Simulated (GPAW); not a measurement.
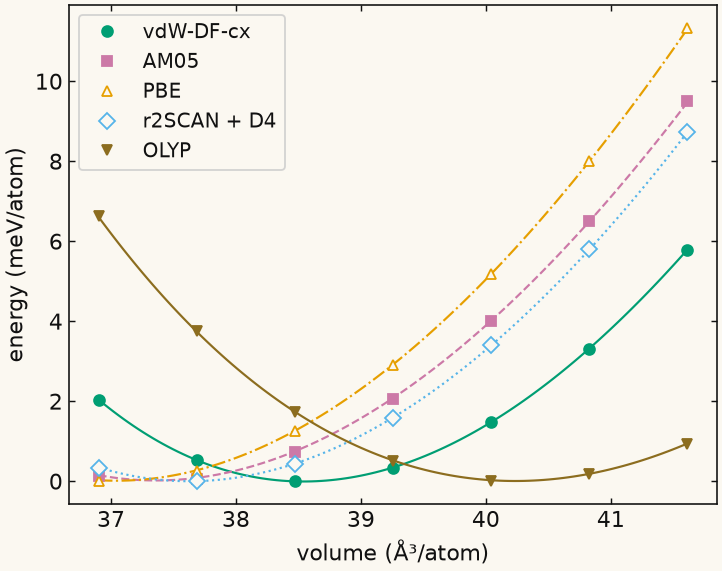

Plotted: energy against volume, with one curve for each functional, for Na (space group Im-3m).

Calculation (GPAW 26.7.0): PAW DFT in plane waves, on a grid or in atomic orbitals, no spin polarisation; energies at scaled volumes of the given cell, shape and fractions fixed, counted from the fit's minimum, third-order Birch-Murnaghan fit. All runs: no spin polarisation.

- k mesh: 7×7×7
- occupations: Fermi–Dirac
- smearing width: 0.05 eV
- wave cutoff: 800 eV

Settings that differ: vdW-DF-cx: potentials GPAW-PAW-data-sets-(gpaw-data-1.2.1); AM05: potentials PAW-data-sets-made-by gpaw-setup-for-the-functional; PBE: potentials GPAW-PAW-data-sets-(gpaw-data-1.2.1); r2SCAN + D4: potentials GPAW-PAW-data-sets-(gpaw-data-1.2.1); OLYP: potentials PAW-data-sets-made-by gpaw-setup-for-the-functional.

> Order the curves by fitted equilibrium volume, smallest first.

PBE 37.043, AM05 37.360, r2SCAN + D4 37.627, vdW-DF-cx 38.540, OLYP 40.234 Å³/atom.

Limits of the calculation: the fit and the printed pressures don't fully agree, or the minimum lies near the end of the range (PBE, r2SCAN + D4).

The computed values:

vdW-DF-cx:
```tsv
volume (Å³/atom)	energy (meV/atom)
36.90	2.04
37.69	0.54
38.47	0.00
39.26	0.34
40.04	1.48
40.83	3.32
41.61	5.79
```

AM05:
```tsv
volume (Å³/atom)	energy (meV/atom)
36.90	0.13
37.69	0.06
38.47	0.74
39.26	2.07
40.04	4.02
40.83	6.52
41.61	9.52
```

PBE:
```tsv
volume (Å³/atom)	energy (meV/atom)
36.90	0.01
37.69	0.27
38.47	1.25
39.26	2.91
40.04	5.19
40.83	8.01
41.61	11.34
```

r2SCAN + D4:
```tsv
volume (Å³/atom)	energy (meV/atom)
36.90	0.34
37.69	0.02
38.47	0.43
39.26	1.59
40.04	3.40
40.83	5.80
41.61	8.73
```

OLYP:
```tsv
volume (Å³/atom)	energy (meV/atom)
36.90	6.63
37.69	3.75
38.47	1.74
39.26	0.52
40.04	0.02
40.83	0.18
41.61	0.94
```

Wall-clock times: PBE equation of state, 39 s; OLYP equation of state, 47 s; AM05 equation of state, 55 s; vdW-DF-cx equation of state, 64 s; r2SCAN+D4 equation of state, 2.9 min. They ran on one thread of Arm Neoverse V1 or Intel Xeon Platinum 8375C (Ice Lake). Each time covers all that its run computed. The hosts were shared with other jobs, which can slow a run.
